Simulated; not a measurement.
# MgBH (singlet): PBE0, B3LYP, r2SCANh over a scan of the scale of all distances, cc-pVDZ, part 2 of 3

Gaussian basis; cc-pVDZ, all electrons in the functionals.

## 8. PBE0, 2.006

The input, in.yaml:

```yaml
crystal:
  periodic: [false, false, false]
  atoms:
    - {symbol: B, position_ang: [0.000000, -0.380871, 3.191241]}
    - {symbol: Mg, position_ang: [0.000000, 0.090611, -1.591190]}
    - {symbol: H, position_ang: [0.000000, 1.900202, 4.140490]}
basis:
  gaussian: {orbitals: cc-pVDZ}
magnetization: {spin_polarized: true, initial_magnetization: 0}
hamiltonian: {xc: {name: PBE0}}
output: {orbitals: {seedname: orbitals}}
```

Run with:

```console
dft run in.yaml --threads 1 --pin off --events-out ev --progress --plain --max-ram 2393MiB
```

The program printed (excerpt; [...] marks lines left out):

```text
Functional definition: PBE0
  name "PBE0"
  cite "Adamo & Barone, J. Chem. Phys. 110, 6158 (1999) doi:10.1063/1.478522"
  cite "Perdew, Burke & Ernzerhof, Phys. Rev. Lett. 77, 3865 (1996) doi:10.1103/PhysRevLett.77.3865"
  parent pbe
[...]
339 factors; integrals over basis functions are off by at most 1.1e-3 eV
[...]
mean field -6125.24184833 eV, -225.0984860880 hartree, gradient 6.8e-6 eV, S^2 0.495888; 8 other end points of the search recorded, 0 dependent functions left out
reference -6125.24187991 eV, -225.0984872487 hartree; 9, 9 occupied and 28, 28 virtual orbitals, 339 factors
Total energy: -6125.24187991 eV, -225.0984872487 hartree
```

Wall time 3.7 s (1 thread of Intel Xeon at 2.60GHz, shared host).

From the report: ⟨S²⟩ of the determinant 0.496 (pure singlet: 0.00).

From 1.000: +3.694 eV.

## 9. PBE0, 2.405

The input, in.yaml:

```yaml
crystal:
  periodic: [false, false, false]
  atoms:
    - {symbol: B, position_ang: [0.000000, -0.456627, 3.825989]}
    - {symbol: Mg, position_ang: [0.000000, 0.108634, -1.907683]}
    - {symbol: H, position_ang: [0.000000, 2.278158, 4.964047]}
basis:
  gaussian: {orbitals: cc-pVDZ}
magnetization: {spin_polarized: true, initial_magnetization: 0}
hamiltonian: {xc: {name: PBE0}}
output: {forces: true, orbitals: {seedname: orbitals}}
```

Same command.

The program printed:

```text
Functional definition: PBE0
  name "PBE0"
  cite "Adamo & Barone, J. Chem. Phys. 110, 6158 (1999) doi:10.1063/1.478522"
  cite "Perdew, Burke & Ernzerhof, Phys. Rev. Lett. 77, 3865 (1996) doi:10.1103/PhysRevLett.77.3865"
  parent pbe
  parameter a = 0.25
  parameter kappa = 0.804
  parameter beta = 0.06672455060314922
  exchange = (1 - a)*pbe_x(kappa = kappa, mu = beta*pi^2/3) + a*exact_x
  correlation = pbe_c(beta = beta)
341 factors; integrals over basis functions are off by at most 3.7e-4 eV
mean field evaluation 1: about -6120.4375 eV, gradient 1.2e1 eV
mean field evaluation 2: about -6061.6357 eV, gradient 5.1e1 eV
mean field evaluation 4: about -6122.6098 eV, gradient 8.3e0 eV
mean field evaluation 8: about -6124.1178 eV, gradient 4.1e-1 eV
mean field evaluation 16: about -6124.1204 eV, gradient 1.3e-3 eV
mean field evaluation 32: about -6124.1229 eV, gradient 2.3e-1 eV
mean field evaluation 64: about -6124.8322 eV, gradient 5.3e-4 eV
mean field evaluation 96: about -6124.7080 eV, gradient 2.1e0 eV
mean field -6124.83215747 eV, -225.0834302265 hartree, gradient 7.2e-7 eV, S^2 0.848882; 9 other end points of the search recorded, 0 dependent functions left out
the calculation of the forces begins
reference -6124.83219208 eV, -225.0834314985 hartree; 9, 9 occupied and 28, 28 virtual orbitals, 341 factors
Total energy: -6124.83219208 eV, -225.0834314985 hartree
Atom 0 at     0.000000    -0.456627     3.825989 Å, force    -0.000000     0.387382     0.152335 eV/Å
Atom 1 at     0.000000     0.108634    -1.907683 Å, force    -0.000000    -0.000928     0.008244 eV/Å
Atom 2 at     0.000000     2.278158     4.964047 Å, force     0.000000    -0.386455    -0.160579 eV/Å
Dipole moment:     0.000000    -0.145095    -0.085410 e Å
```

It took 5.5 s on 1 thread of Intel Xeon at 2.60GHz, shared host.

From the report: ⟨S²⟩ of the determinant 0.849 (pure singlet: 0.00). The determinant of PBE0 (⟨S²⟩ 0.85) is far from a pure spin state, so its energy mixes those of several spin states; that is harmless only where they are near-degenerate.

From 1.000: +4.104 eV.

Orbitals, density, ELF and potential are computed afterwards from the orbital file.

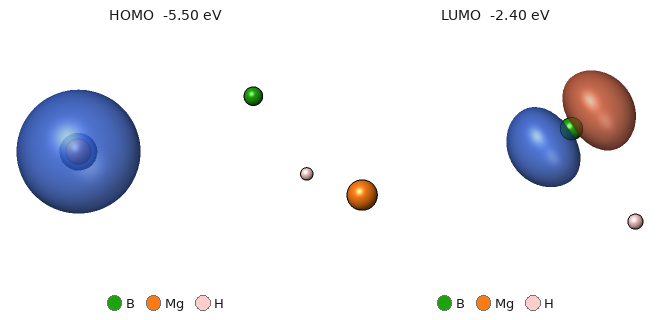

Frontier orbitals at PBE0/cc-pVDZ (alpha spin); each surface holds 70 % of the orbital's density, blue and red mark the sign.

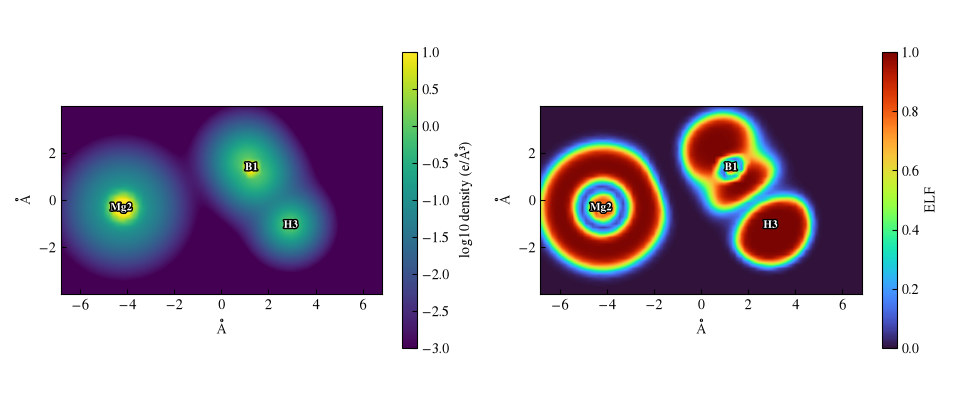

Density (left) and ELF (right) in a plane through or near 3 of the atoms.

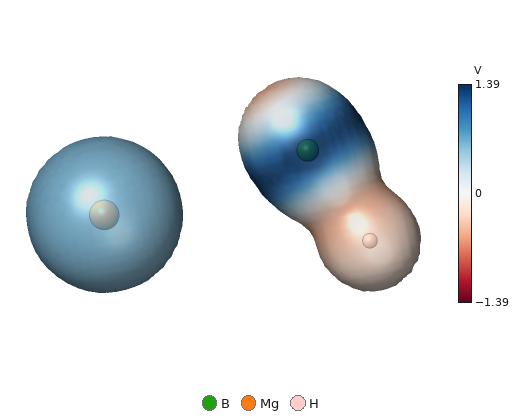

Electrostatic potential on the surface of density 0.002 e/bohr³; red is low, blue high. It runs from -0.48 to 1.39 V.

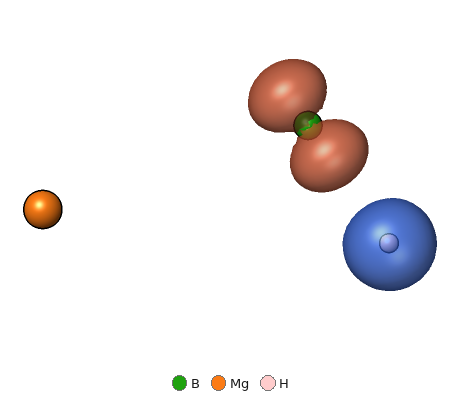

Spin density at ±0.05 e/Å³ (alpha excess blue, beta excess red).

## 10. B3LYP, 0.867

The input, in.yaml:

```yaml
crystal:
  periodic: [false, false, false]
  atoms:
    - {symbol: B, position_ang: [0.000000, -0.164614, 1.379265]}
    - {symbol: Mg, position_ang: [0.000000, 0.039162, -0.687718]}
    - {symbol: H, position_ang: [0.000000, 0.821274, 1.789534]}
basis:
  gaussian: {orbitals: cc-pVDZ}
magnetization: {spin_polarized: true, initial_magnetization: 0}
hamiltonian: {xc: {name: B3LYP}}
```

Same command.

The program printed (excerpt; [...] marks lines left out):

```text
Functional definition: B3LYP
  name "B3LYP"
  cite "Stephens, Devlin, Chabalowski & Frisch, J. Phys. Chem. 98, 11623 (1994) doi:10.1021/j100096a001"
  cite "Becke, Phys. Rev. A 38, 3098 (1988) doi:10.1103/PhysRevA.38.3098"
  cite "Lee, Yang & Parr, Phys. Rev. B 37, 785 (1988) doi:10.1103/PhysRevB.37.785"
  cite "Vosko, Wilk & Nusair, Can. J. Phys. 58, 1200 (1980) doi:10.1139/p80-159"
[...]
341 factors; integrals over basis functions are off by at most 6.4e-4 eV
[...]
mean field -6132.97896378 eV, -225.3828198366 hartree, gradient 9.5e-6 eV, S^2 0.491986; 7 other end points of the search recorded, 0 dependent functions left out
reference -6132.97915623 eV, -225.3828269087 hartree; 9, 9 occupied and 28, 28 virtual orbitals, 341 factors
Total energy: -6132.97915623 eV, -225.3828269087 hartree
```

Wall time 6 s (1 thread of Intel Xeon at 2.60GHz, shared host).

From the report: ⟨S²⟩ of the determinant 0.492 (pure singlet: 0.00).

## 11. B3LYP, 1.000

The input, in.yaml:

```yaml
crystal:
  periodic: [false, false, false]
  atoms:
    - {symbol: B, position_ang: [0.000000, -0.189866, 1.590848]}
    - {symbol: Mg, position_ang: [0.000000, 0.045170, -0.793215]}
    - {symbol: H, position_ang: [0.000000, 0.947259, 2.064053]}
basis:
  gaussian: {orbitals: cc-pVDZ}
magnetization: {spin_polarized: true, initial_magnetization: 0}
hamiltonian: {xc: {name: B3LYP}}
```

Launched as before.

The program printed (excerpt; [...] marks lines left out):

```text
Functional definition: B3LYP
  name "B3LYP"
  cite "Stephens, Devlin, Chabalowski & Frisch, J. Phys. Chem. 98, 11623 (1994) doi:10.1021/j100096a001"
  cite "Becke, Phys. Rev. A 38, 3098 (1988) doi:10.1103/PhysRevA.38.3098"
  cite "Lee, Yang & Parr, Phys. Rev. B 37, 785 (1988) doi:10.1103/PhysRevB.37.785"
  cite "Vosko, Wilk & Nusair, Can. J. Phys. 58, 1200 (1980) doi:10.1139/p80-159"
[...]
341 factors; integrals over basis functions are off by at most 7.2e-4 eV
[...]
mean field -6133.62600549 eV, -225.4065981809 hartree, gradient 5.1e-6 eV, S^2 0.339381; 5 other end points of the search recorded, 0 dependent functions left out
reference -6133.62620502 eV, -225.4066055131 hartree; 9, 9 occupied and 28, 28 virtual orbitals, 341 factors
Total energy: -6133.62620502 eV, -225.4066055131 hartree
```

It took 3.7 s on 1 thread of Intel Xeon at 2.60GHz, shared host.

From the report: ⟨S²⟩ of the determinant 0.339 (pure singlet: 0.00).

## 12. B3LYP, 1.128

The input, in.yaml:

```yaml
crystal:
  periodic: [false, false, false]
  atoms:
    - {symbol: B, position_ang: [0.000000, -0.214169, 1.794476]}
    - {symbol: Mg, position_ang: [0.000000, 0.050952, -0.894747]}
    - {symbol: H, position_ang: [0.000000, 1.068508, 2.328252]}
basis:
  gaussian: {orbitals: cc-pVDZ}
magnetization: {spin_polarized: true, initial_magnetization: 0}
hamiltonian: {xc: {name: B3LYP}}
```

The command is unchanged.

The program printed (excerpt; [...] marks lines left out):

```text
Functional definition: B3LYP
  name "B3LYP"
  cite "Stephens, Devlin, Chabalowski & Frisch, J. Phys. Chem. 98, 11623 (1994) doi:10.1021/j100096a001"
  cite "Becke, Phys. Rev. A 38, 3098 (1988) doi:10.1103/PhysRevA.38.3098"
  cite "Lee, Yang & Parr, Phys. Rev. B 37, 785 (1988) doi:10.1103/PhysRevB.37.785"
  cite "Vosko, Wilk & Nusair, Can. J. Phys. 58, 1200 (1980) doi:10.1139/p80-159"
[...]
342 factors; integrals over basis functions are off by at most 1.1e-3 eV
[...]
mean field -6133.36805595 eV, -225.3971187102 hartree, gradient 9.4e-6 eV, S^2 0.134497; 4 other end points of the search recorded, 0 dependent functions left out
reference -6133.36826055 eV, -225.3971262289 hartree; 9, 9 occupied and 28, 28 virtual orbitals, 342 factors
Total energy: -6133.36826055 eV, -225.3971262289 hartree
```

It took 3 s on 1 thread of Intel Xeon at 2.60GHz, shared host.

From the report: ⟨S²⟩ of the determinant 0.134 (pure singlet: 0.00).

From 1.000: +0.258 eV.

## 13. B3LYP, 1.286

The input, in.yaml:

```yaml
crystal:
  periodic: [false, false, false]
  atoms:
    - {symbol: B, position_ang: [0.000000, -0.244168, 2.045830]}
    - {symbol: Mg, position_ang: [0.000000, 0.058089, -1.020075]}
    - {symbol: H, position_ang: [0.000000, 1.218175, 2.654372]}
basis:
  gaussian: {orbitals: cc-pVDZ}
magnetization: {spin_polarized: true, initial_magnetization: 0}
hamiltonian: {xc: {name: B3LYP}}
```

Same command.

The program printed (excerpt; [...] marks lines left out):

```text
Functional definition: B3LYP
  name "B3LYP"
  cite "Stephens, Devlin, Chabalowski & Frisch, J. Phys. Chem. 98, 11623 (1994) doi:10.1021/j100096a001"
  cite "Becke, Phys. Rev. A 38, 3098 (1988) doi:10.1103/PhysRevA.38.3098"
  cite "Lee, Yang & Parr, Phys. Rev. B 37, 785 (1988) doi:10.1103/PhysRevB.37.785"
  cite "Vosko, Wilk & Nusair, Can. J. Phys. 58, 1200 (1980) doi:10.1139/p80-159"
[...]
341 factors; integrals over basis functions are off by at most 1.3e-3 eV
[...]
mean field -6132.71987131 eV, -225.3732983640 hartree, gradient 8.0e-6 eV, S^2 0.000000; 2 other end points of the search recorded, 0 dependent functions left out
reference -6132.72008377 eV, -225.3733061716 hartree; 9, 9 occupied and 28, 28 virtual orbitals, 341 factors
Total energy: -6132.72008377 eV, -225.3733061716 hartree
```

Wall time 1.7 s (1 thread of Intel Xeon at 2.60GHz, shared host).

From the report: ⟨S²⟩ of the determinant 0.000 (pure singlet: 0.00).

From 1.000: +0.906 eV.

## 14. B3LYP, 1.489

The input, in.yaml:

```yaml
crystal:
  periodic: [false, false, false]
  atoms:
    - {symbol: B, position_ang: [0.000000, -0.282710, 2.368772]}
    - {symbol: Mg, position_ang: [0.000000, 0.067258, -1.181097]}
    - {symbol: H, position_ang: [0.000000, 1.410469, 3.073375]}
basis:
  gaussian: {orbitals: cc-pVDZ}
magnetization: {spin_polarized: true, initial_magnetization: 0}
hamiltonian: {xc: {name: B3LYP}}
```

Launched as before.

The program printed (excerpt; [...] marks lines left out):

```text
Functional definition: B3LYP
  name "B3LYP"
  cite "Stephens, Devlin, Chabalowski & Frisch, J. Phys. Chem. 98, 11623 (1994) doi:10.1021/j100096a001"
  cite "Becke, Phys. Rev. A 38, 3098 (1988) doi:10.1103/PhysRevA.38.3098"
  cite "Lee, Yang & Parr, Phys. Rev. B 37, 785 (1988) doi:10.1103/PhysRevB.37.785"
  cite "Vosko, Wilk & Nusair, Can. J. Phys. 58, 1200 (1980) doi:10.1139/p80-159"
[...]
343 factors; integrals over basis functions are off by at most 6.5e-4 eV
[...]
mean field -6131.83137679 eV, -225.3406467924 hartree, gradient 1.7e-5 eV, S^2 0.000000; 3 other end points of the search recorded, 0 dependent functions left out
reference -6131.83160025 eV, -225.3406550045 hartree; 9, 9 occupied and 28, 28 virtual orbitals, 343 factors
Total energy: -6131.83160025 eV, -225.3406550045 hartree
```

It took 1.7 s on 1 thread of Intel Xeon at 2.60GHz, shared host.

From the report: ⟨S²⟩ of the determinant 0.000 (pure singlet: 0.00).

From 1.000: +1.795 eV.

## 15. B3LYP, 1.774

The input, in.yaml:

```yaml
crystal:
  periodic: [false, false, false]
  atoms:
    - {symbol: B, position_ang: [0.000000, -0.336822, 2.822164]}
    - {symbol: Mg, position_ang: [0.000000, 0.080132, -1.407164]}
    - {symbol: H, position_ang: [0.000000, 1.680438, 3.661630]}
basis:
  gaussian: {orbitals: cc-pVDZ}
magnetization: {spin_polarized: true, initial_magnetization: 0}
hamiltonian: {xc: {name: B3LYP}}
```

Same command.

The program printed (excerpt; [...] marks lines left out):

```text
Functional definition: B3LYP
  name "B3LYP"
  cite "Stephens, Devlin, Chabalowski & Frisch, J. Phys. Chem. 98, 11623 (1994) doi:10.1021/j100096a001"
  cite "Becke, Phys. Rev. A 38, 3098 (1988) doi:10.1103/PhysRevA.38.3098"
  cite "Lee, Yang & Parr, Phys. Rev. B 37, 785 (1988) doi:10.1103/PhysRevB.37.785"
  cite "Vosko, Wilk & Nusair, Can. J. Phys. 58, 1200 (1980) doi:10.1139/p80-159"
[...]
341 factors; integrals over basis functions are off by at most 1.0e-3 eV
[...]
mean field -6130.75197162 eV, -225.3009793842 hartree, gradient 7.9e-6 eV, S^2 0.000000; 3 other end points of the search recorded, 0 dependent functions left out
reference -6130.75221021 eV, -225.3009881520 hartree; 9, 9 occupied and 28, 28 virtual orbitals, 341 factors
Total energy: -6130.75221021 eV, -225.3009881520 hartree
```

Wall time 2 s (1 thread of Intel Xeon at 2.60GHz, shared host).

From the report: ⟨S²⟩ of the determinant 0.000 (pure singlet: 0.00).

From 1.000: +2.874 eV.

## 16. B3LYP, 2.006

The input, in.yaml:

```yaml
crystal:
  periodic: [false, false, false]
  atoms:
    - {symbol: B, position_ang: [0.000000, -0.380871, 3.191241]}
    - {symbol: Mg, position_ang: [0.000000, 0.090611, -1.591190]}
    - {symbol: H, position_ang: [0.000000, 1.900202, 4.140490]}
basis:
  gaussian: {orbitals: cc-pVDZ}
magnetization: {spin_polarized: true, initial_magnetization: 0}
hamiltonian: {xc: {name: B3LYP}}
```

Launched as before.

The program printed (excerpt; [...] marks lines left out):

```text
Functional definition: B3LYP
  name "B3LYP"
  cite "Stephens, Devlin, Chabalowski & Frisch, J. Phys. Chem. 98, 11623 (1994) doi:10.1021/j100096a001"
  cite "Becke, Phys. Rev. A 38, 3098 (1988) doi:10.1103/PhysRevA.38.3098"
  cite "Lee, Yang & Parr, Phys. Rev. B 37, 785 (1988) doi:10.1103/PhysRevB.37.785"
  cite "Vosko, Wilk & Nusair, Can. J. Phys. 58, 1200 (1980) doi:10.1139/p80-159"
[...]
339 factors; integrals over basis functions are off by at most 1.1e-3 eV
[...]
mean field -6130.15676305 eV, -225.2791058728 hartree, gradient 6.5e-6 eV, S^2 0.409034; 6 other end points of the search recorded, 0 dependent functions left out
reference -6130.15701806 eV, -225.2791152441 hartree; 9, 9 occupied and 28, 28 virtual orbitals, 339 factors
Total energy: -6130.15701806 eV, -225.2791152441 hartree
```

Wall time 3.3 s (1 thread of Intel Xeon at 2.60GHz, shared host).

From the report: ⟨S²⟩ of the determinant 0.409 (pure singlet: 0.00).

From 1.000: +3.469 eV.

## 17. B3LYP, 2.405

The input, in.yaml:

```yaml
crystal:
  periodic: [false, false, false]
  atoms:
    - {symbol: B, position_ang: [0.000000, -0.456627, 3.825989]}
    - {symbol: Mg, position_ang: [0.000000, 0.108634, -1.907683]}
    - {symbol: H, position_ang: [0.000000, 2.278158, 4.964047]}
basis:
  gaussian: {orbitals: cc-pVDZ}
magnetization: {spin_polarized: true, initial_magnetization: 0}
hamiltonian: {xc: {name: B3LYP}}
```

Same command.

The program printed (excerpt; [...] marks lines left out):

```text
Functional definition: B3LYP
  name "B3LYP"
  cite "Stephens, Devlin, Chabalowski & Frisch, J. Phys. Chem. 98, 11623 (1994) doi:10.1021/j100096a001"
  cite "Becke, Phys. Rev. A 38, 3098 (1988) doi:10.1103/PhysRevA.38.3098"
  cite "Lee, Yang & Parr, Phys. Rev. B 37, 785 (1988) doi:10.1103/PhysRevB.37.785"
  cite "Vosko, Wilk & Nusair, Can. J. Phys. 58, 1200 (1980) doi:10.1139/p80-159"
[...]
341 factors; integrals over basis functions are off by at most 3.7e-4 eV
[...]
mean field -6129.70665620 eV, -225.2625647510 hartree, gradient 6.7e-6 eV, S^2 0.778424; 6 other end points of the search recorded, 0 dependent functions left out
reference -6129.70693384 eV, -225.2625749539 hartree; 9, 9 occupied and 28, 28 virtual orbitals, 341 factors
Total energy: -6129.70693384 eV, -225.2625749539 hartree
```

It took 3.5 s on 1 thread of Intel Xeon at 2.60GHz, shared host.

From the report: ⟨S²⟩ of the determinant 0.778 (pure singlet: 0.00). The determinant of B3LYP (⟨S²⟩ 0.78) is far from a pure spin state, so its energy mixes those of several spin states; that is harmless only where they are near-degenerate.

From 1.000: +3.919 eV.

(Continued in part 3 of 3.)
